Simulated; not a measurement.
# Density of states of Cu₃Ge

Cu₃Ge (space group Pmmn, No. 59), with a = 4.171 Å, b = 5.211 Å and c = 4.541 Å. An r²SCAN calculation by the program (a plane-wave cutoff of 500 eV and 8 × 8 × 8 k-points); the density of states was taken on 12 × 10 × 10 k-points. Zero is the Fermi level. Much of the empty weight without a curve is what the projection leaves unassigned; the run counts them as Cu 4p, though other empty shells have a part in them.

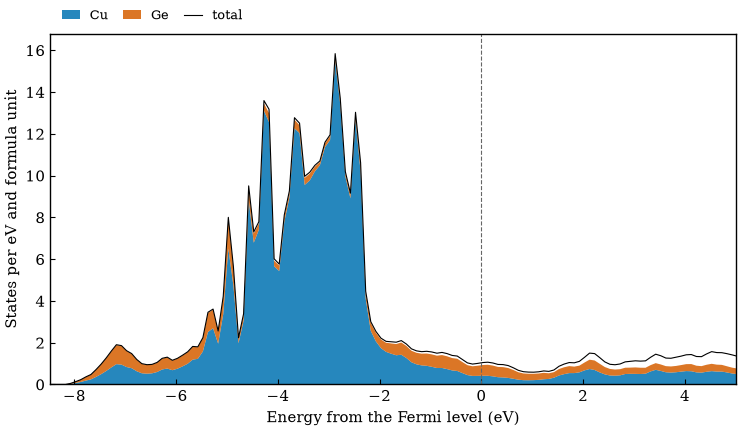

At the Fermi level lie 1.0 states per eV and formula unit, a mix of Ge 4p (43 %), Cu 3d (29 %) and Cu 4s (11 %). In the bands from −7.9 to −0.1 eV the Cu 3d states hold 9.7 electrons per atom, on average at −3.5 eV. The tallest filled peak in the plot stands near −2.9 eV and is nearly all Cu 3d (97 %).

The run says nothing on whether this crystal structure is the stable one.

The run (SCF, states at listed k-points, bands and DOS, r2SCAN, Cu3Ge, 8 atoms, k-mesh 8×8×8, cutoff 500 eV, dense mesh 12×10×10) took 75 s on 4 threads of Intel Xeon Platinum 8259CL at 2.50GHz (Skylake/Cascade Lake), shared host.
